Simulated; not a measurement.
**Single-point calculation of In2O3**

- system: In2O3 (R-3c, 10 atoms in the cell)
- method: DFT r2SCAN, scalar-relativistic, plane waves, PAW, no spin polarisation

The structure derives from an entry of the Crystallography Open Database. Figures and captions count atoms from 1; the log counts them from 0 in places.

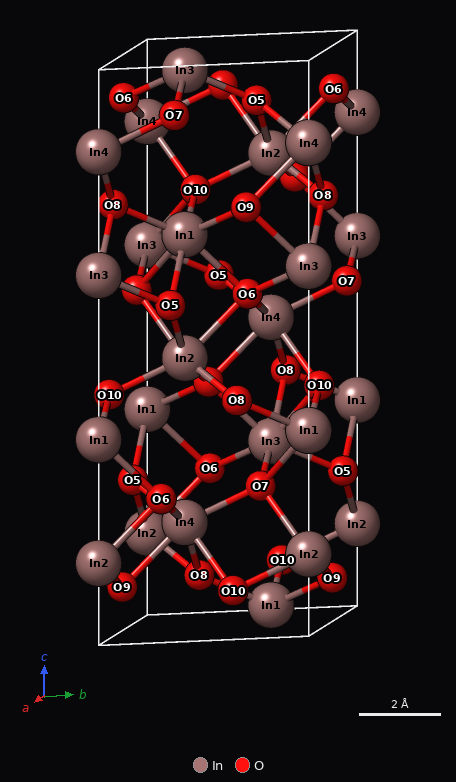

*The structure as given in the input (ball-and-stick view of the cell 3 times as large as that of the calculation, set on its symmetry axes, seen slightly off an axis; atoms are numbered from 1 in the order of the input). An atom can appear more than once, as a periodic image.*

Near neighbours in the periodic cell (some may lie outside the picture): In has 6 O at 2.12 to 2.26 Å; O has 4 In at 2.12 to 2.26 Å.

**Input**
```yaml
crystal:
  lattice:
    - [2.7434996989, 1.5839602897, 4.83667]
    - [-2.7434996989, 1.5839602897, 4.83667]
    - [0.0, -3.1679205794, 4.83667]
  atoms:
    - { symbol: In, position: [0.35731, 0.35731, 0.35731] }
    - { symbol: In, position: [0.14269, 0.14269, 0.14269] }
    - { symbol: In, position: [0.64269, 0.64269, 0.64269] }
    - { symbol: In, position: [0.85731, 0.85731, 0.85731] }
    - { symbol: O, position: [0.548, 0.952, 0.25] }
    - { symbol: O, position: [0.25, 0.548, 0.952] }
    - { symbol: O, position: [0.952, 0.25, 0.548] }
    - { symbol: O, position: [0.452, 0.048, 0.75] }
    - { symbol: O, position: [0.75, 0.452, 0.048] }
    - { symbol: O, position: [0.048, 0.75, 0.452] }
basis:
  ecutwfc: 500
kpoints:
  mp_grid: { grid: [6, 6, 6] }
hamiltonian:
  xc: r2scan
scf:
  occupations: { method: gaussian, width: 0.1 }
output:
  forces: true
  stress: true
  eigenvalues: true
```

Run on 2 threads of Arm Neoverse N1, 24 GiB of memory available, shared host.

Launched with:
```bash
dft run input.yaml --threads 2 --pin off --max-ram 5120MiB --backend cpu --events-out ev --progress --plain --runs-dir out
```

**The program's output**
```
Engine: dft, aarch64-unknown-linux-gnu
Pseudopotentials: kind: paw
Pseudopotential: In, paw, valence charge 13, recommended cutoff 500 eV (meta_gga), In.paw
Pseudopotential: O, paw, valence charge 6, recommended cutoff 500 eV (meta_gga), O.paw
Functional definition: r2SCAN
  parameter k0 = 0.174
  parameter k1 = 0.065
  parameter a1 = 4.9479
  exchange = r2scan_x(k0 = k0, k1 = k1, a1 = a1)
  correlation = r2scan_c
Crystal: 10 atoms, lattice volume = 126.109 Å³
Basis set: ecut = 500 eV, 3227 PW (Γ), exchange–correlation on 180×180×180 points (64 copies of the dense FFT grid, shifted against one another)
Bands: 54, of which v1, the nominal top of the filled ones, is band 44 counted from 1 (43 counted from 0)
Symmetry: 12 space group operations
Space group: R-3c (ITA 167), of the structure as read, at distance tolerance 5.0e-5 Å
k-points: 32 of 216
Non-local potential: In, projectors of the file, l = 0: 2, l = 1: 2, l = 2: 2, l = 3: 2
Non-local potential: O, projectors of the file, l = 0: 2, l = 1: 2, l = 2: 1
PAW form: soft (Blöchl's): semilocal exchange-correlation on the pseudo side does not see the compensation charge
PAW frozen core: In, regenerated for the run's functional (the file was generated under x = pbe(κ = 0.804, μ = 0.2195149727645171), c = pbe(β = 0.06672455060314922))
PAW frozen core: O, regenerated for the run's functional (the file was generated under x = pbe(κ = 0.804, μ = 0.2195149727645171), c = pbe(β = 0.06672455060314922))
PAW one-centre angular grid: In, 590 points (default); XC on 289 of its mesh's 2783 points in the sphere
PAW one-centre angular grid: O, 302 points (default); XC on 160 Gauss nodes
Initial density: superposition of atomic densities (neutral atoms: chi_scale 0, normalization atom), corrected by the library's trained network
Initial wavefunctions: pseudopotential atomic-orbital guess
Functional: x = r2scan, c = r2scan; τ floored in thin density (d = 2e-4 eV/Å³)
SCF iter   1: F=—  HF=-25861.303051 eV  |F-HF|=—  |Δ(HF+E_count)|=         —  Δρ=1.17e-2  dr2=1.24e-1  dr2_τ=3.46e-1  ethr=1.77e-3  ⟨swp⟩=6.0  Hψ=6998  notcnv=0  defer=37
preconditioner: auto → Resta (q_TF=auto, 2.569 Å⁻¹)  ε∞=4.2  [insulator: Δε(μ)=1.935 eV  Ē_g=17.474 eV  σ=0.100 eV  W_gap=1.00  n_scr=32 (ndim 8)  ℏωp=31.0 eV  f_vac=0.020  D(μ)=0.00/eV (n_scr^D=0)  ε∞_Penn≈4.2]
SCF iter   2: F=—  HF=-25861.459024 eV  |F-HF|=—  |Δ(HF+E_count)|=   1.56e-1  Δρ=6.40e-3  dr2=3.06e-2  dr2_τ=1.98e-3  ethr=1.40e-4  ⟨swp⟩=2.0  Hψ=3585  notcnv=0  defer=152
SCF iter   3: F=—  HF=-25861.456349 eV  |F-HF|=—  |Δ(HF+E_count)|=   2.68e-3  Δρ=9.52e-4  dr2=5.55e-4  dr2_τ=9.59e-5  ethr=3.48e-5  ⟨swp⟩=2.7  Hψ=2850  notcnv=0  defer=88
automatic band count: iteration 3 solves 52 bands in place of 54: the levels show a gap, and the empty bands left out lie too high to hold charge; the band table lists the bands solved (type scf.n_extra_bands for more)
SCF iter   4: F=—  HF=-25861.456602 eV  |F-HF|=—  |Δ(HF+E_count)|=   2.53e-4  Δρ=2.00e-4  dr2=5.56e-5  dr2_τ=2.90e-6  ethr=6.31e-7  ⟨swp⟩=2.4  Hψ=2529  notcnv=0  defer=88
SCF iter   5: F=—  HF=-25861.456697 eV  |F-HF|=—  |Δ(HF+E_count)|=   9.48e-5  Δρ=1.44e-4  dr2=2.07e-5  dr2_τ=2.53e-6  ethr=6.32e-8  ⟨swp⟩=2.0  Hψ=2984  notcnv=0  defer=88
SCF iter   6: F=—  HF=-25861.456692 eV  |F-HF|=—  |Δ(HF+E_count)|=   4.70e-6  Δρ=2.08e-5  dr2=5.60e-7  dr2_τ=2.29e-8  ethr=2.35e-8  ⟨swp⟩=2.0  Hψ=2169  notcnv=0  defer=88
SCF iter   7: F=-25861.456692 eV  HF=-25861.456692 eV  |F-HF|=7.24e-10  |Δ(HF+E_count)|=   1.63e-7  Δρ=4.18e-6  dr2=2.60e-8  dr2_τ=1.75e-9  ethr=1.14e-10  ⟨swp⟩=10.4  Hψ=7435  notcnv=0
SCF 1 converged in 7 iterations: F = -25861.456692 eV  dr2 = 2.60e-8
  greatest PAW one-centre occupation: 0.990 electrons in one spin orbital (limit 2), on the In atom at site 3 (counted from 0), in its partial waves of l = 2
```

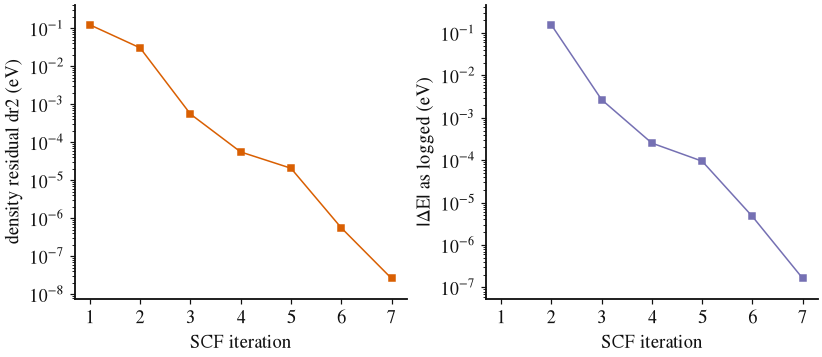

*Convergence of the self-consistent field: density residual dr2 and size of the energy change against the SCF iteration.*

The residual falls at every step.

```
SCF converged after 7 iterations
Free energy (F): -25861.456692 eV
Harris-Foulkes:  -25861.456692 eV  (|F-HF|=7.24e-10)
Internal energy: -25861.456692 eV  (E = F + TS)
E sigma→0 (E₀):  -25861.456692 eV
Fermi energy:    9.545639 eV
--- Per-component energies (eV) ---
  E_band       = -18.268764
  E_kinetic    = 2042.141219
  E_local      = -5877.462886  (includes V_loc(G=0)·N_el)
  E_nonlocal   = 1775.631927
  E_hartree    = 2269.546541
  E_xc         = -1237.655868
  E_vxc        = -1050.693895  (∫ρ·V_xc dr)
  E_paw        = -17726.226023  (= ΣΔE_a)
  E_vpaw       = -1515.162799  (= ΣTr[D̂ρ^β])
  E_aug_tail   = 0.005977  (compensation charges beyond the density's cutoff)
  E_vtau       = 68.172836  (kinetic-family band-sum trace: ∫τ·v_τ [+ j·A + Jᵃ·Aᵃ] dr)
  E_ewald      = -7111.108119
  E_core_change = 3.670538  (= ΣΔE_core)
  E_smearing   = -0.000000  (= −TS)
  E_closure    = 0.000000  (closes the sum)
  Σ components = -25861.456692   (vs F -25861.456692, Δ=0.00e0)
--- Forces (eV/Å), atoms counted from 1 ---
  atom   1  In     0.00000000     0.00000000    -0.08253925
  atom   2  In     0.00000000     0.00000000     0.08253925
  atom   3  In    -0.00000000     0.00000000     0.08253925
  atom   4  In    -0.00000000    -0.00000000    -0.08253925
  atom   5  O     -0.13054655    -0.00000000     0.00000000
  atom   6  O      0.06527328    -0.11305663    -0.00000000
  atom   7  O      0.06527328     0.11305663     0.00000000
  atom   8  O      0.13054655    -0.00000000     0.00000000
  atom   9  O     -0.06527328     0.11305663     0.00000000
  atom  10  O     -0.06527328    -0.11305663    -0.00000000
  max |Σ_I F_I| component: 4.00e-17 eV/Å
--- Stress (GPa, compression-positive) ---
        2.315365       0.000000       0.000000
        0.000000       2.315365       0.000000
        0.000000       0.000000       1.557553
  P = ⅓ Tr σ = 2.0628 GPa (20.628 kbar)
--- Band table (eV; the first three rows and the last of 32) ---
  k-point 0: bands = ["-9.9560", "-9.0903", "-9.0903", "-8.8864", "-8.8864", "-8.7971", "-4.0654", "-4.0654", "-3.9129", "-3.9129", "-3.8997", "-3.7780", "-3.7446", "-3.7446", "-3.7024", "-3.7024", "-3.6477", "-3.6477", "-3.5590", "-3.5329", "-3.5306", "-3.5306", "-3.2465", "-3.2465", "-2.5576", "-2.5576", "3.0118", "3.3952", "4.5578", "4.5578", "5.2994", "5.6610", "5.9237", "5.9237", "6.0618", "7.8476", "7.8476", "8.1367", "8.2053", "8.2053", "8.3273", "8.3273", "8.5700", "8.5700", "10.4824", "14.8821", "15.6772", "16.6413", "18.7013", "18.7013", "18.7200", "18.8681"]
  k-point 1: bands = ["-9.8814", "-9.0821", "-9.0756", "-8.9528", "-8.9024", "-8.8221", "-4.0458", "-4.0351", "-3.9296", "-3.9176", "-3.8814", "-3.7892", "-3.7353", "-3.7339", "-3.7186", "-3.7044", "-3.6630", "-3.6491", "-3.5575", "-3.5376", "-3.5284", "-3.4740", "-3.2712", "-3.2330", "-2.6722", "-2.5942", "3.1292", "3.3689", "4.2551", "4.9407", "5.0898", "5.7378", "6.1081", "6.3436", "6.5196", "7.1322", "7.7116", "7.7535", "8.1117", "8.1138", "8.3400", "8.3930", "8.4147", "8.5439", "11.3055", "15.1946", "15.5255", "16.3526", "17.6211", "18.1492", "19.0135", "19.0950"]
  k-point 2: bands = ["-9.6791", "-9.1449", "-9.0496", "-9.0328", "-8.9446", "-8.8844", "-4.0181", "-3.9800", "-3.9237", "-3.9036", "-3.8575", "-3.8078", "-3.7698", "-3.7503", "-3.7141", "-3.7094", "-3.6610", "-3.6344", "-3.5954", "-3.5393", "-3.5237", "-3.3753", "-3.2612", "-3.1918", "-2.8980", "-2.7271", "3.3721", "3.6036", "3.8332", "4.9917", "5.4919", "5.9739", "6.0990", "6.5431", "6.9240", "7.0601", "7.3184", "7.4246", "7.9520", "7.9884", "7.9999", "8.0636", "8.4566", "8.5970", "12.7582", "15.2689", "15.3573", "15.6337", "17.2159", "17.7623", "18.7657", "19.4599"]
  k-point 31: bands = ["-9.4111", "-9.4111", "-8.9904", "-8.9904", "-8.9904", "-8.9904", "-3.9548", "-3.9548", "-3.9443", "-3.9443", "-3.9443", "-3.9443", "-3.7686", "-3.7686", "-3.7686", "-3.7686", "-3.5464", "-3.5464", "-3.5464", "-3.5464", "-3.4431", "-3.4431", "-2.9906", "-2.9906", "-2.9906", "-2.9906", "3.6553", "3.6553", "5.0672", "5.0672", "5.6763", "5.6763", "5.6763", "5.6763", "6.5866", "6.5866", "7.5001", "7.5001", "7.5001", "7.5001", "8.4094", "8.4094", "8.4094", "8.4094", "13.6324", "13.6324", "16.6092", "16.6092", "17.6317", "17.6317", "19.2122", "19.2122"]
```

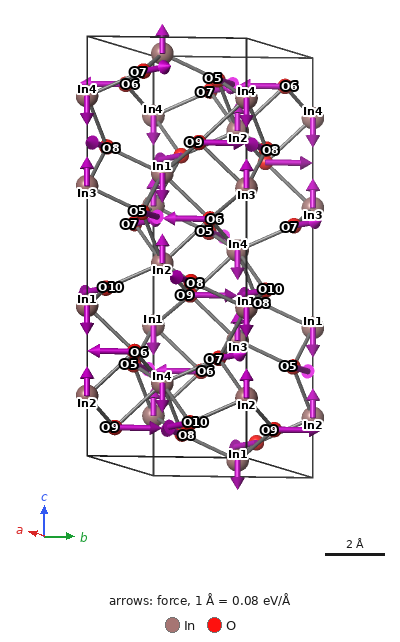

*Forces on the atoms as pink arrows (ball-and-stick view of the cell 3 times as large as that of the calculation, set on its symmetry axes, seen at an oblique angle; atoms are numbered from 1 in the order of the input).*

The largest act on all 6 O atoms (0.13 eV/Å); all 4 In atoms (0.08 eV/Å). The geometry is not a stationary point of this energy.

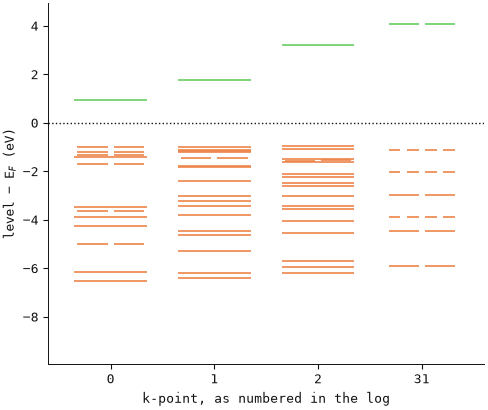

*Kohn–Sham levels near the Fermi level (dotted) at the few k-points that the log prints; levels within 0.02 eV of each other stand side by side.*

Among these points the highest filled and lowest empty levels are 1.89 eV apart, which is the gap on the mesh.

**Key numbers**

| quantity | value |
| --- | --- |
| outcome | converged |
| space group (tolerance 0.01 Å) | R-3c (167) |
| electrons treated | 88 |
| free energy | −25861.4567 eV |
| Fermi energy | 9.546 eV |
| gap on the k-point mesh | 1.89 eV |
| pressure | 2.06 GPa |
| largest force (length of the vector) | 0.131 eV/Å |
| wall time | 26 s (CPU time 52 s) |
| peak memory | 0.9 GiB |
